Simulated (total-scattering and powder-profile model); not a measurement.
# Distances between atoms in Mn₃O₄: the function G(r)

Hausmannite (Mn₃O₄) in the tetragonal space group I4₁/amd, with a = 5.765 Å and c = 9.442 Å. Total scattering of X-rays by this structure would give the G(r) below, computed and cut at Q = 25 Å⁻¹.

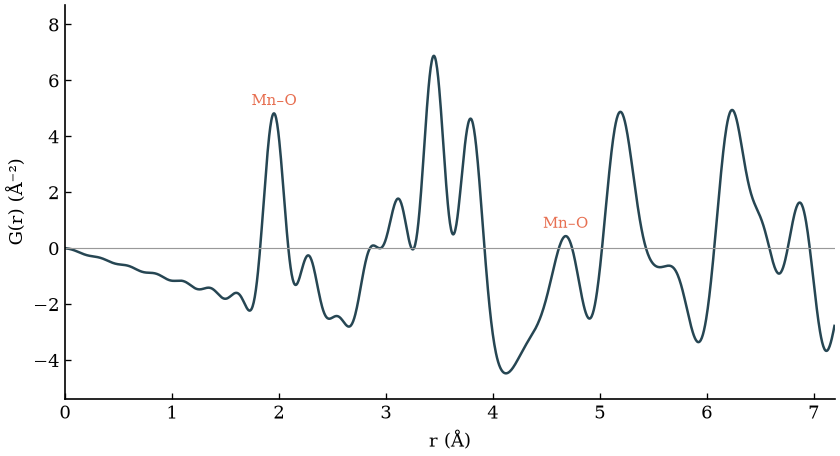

The first peak, at 1.95 Å, comes from Mn–O pairs: in the structure Mn has on average four O neighbours at 1.93 to 2.04 Å. Mn–O pairs at 2.28 Å lie under the same peak or beside it. Next come O–O pairs at 2.56 Å. With X-rays a pair counts by the product of its electrons: Mn–Mn weighs 10 times as much as O–O. Below the first distance there are no pairs, so G(r) falls along −4πρ₀r, here with ρ₀ = 0.089 atoms/Å³; the ripples on that line and between the peaks come from the cut at Q = 25 Å⁻¹.
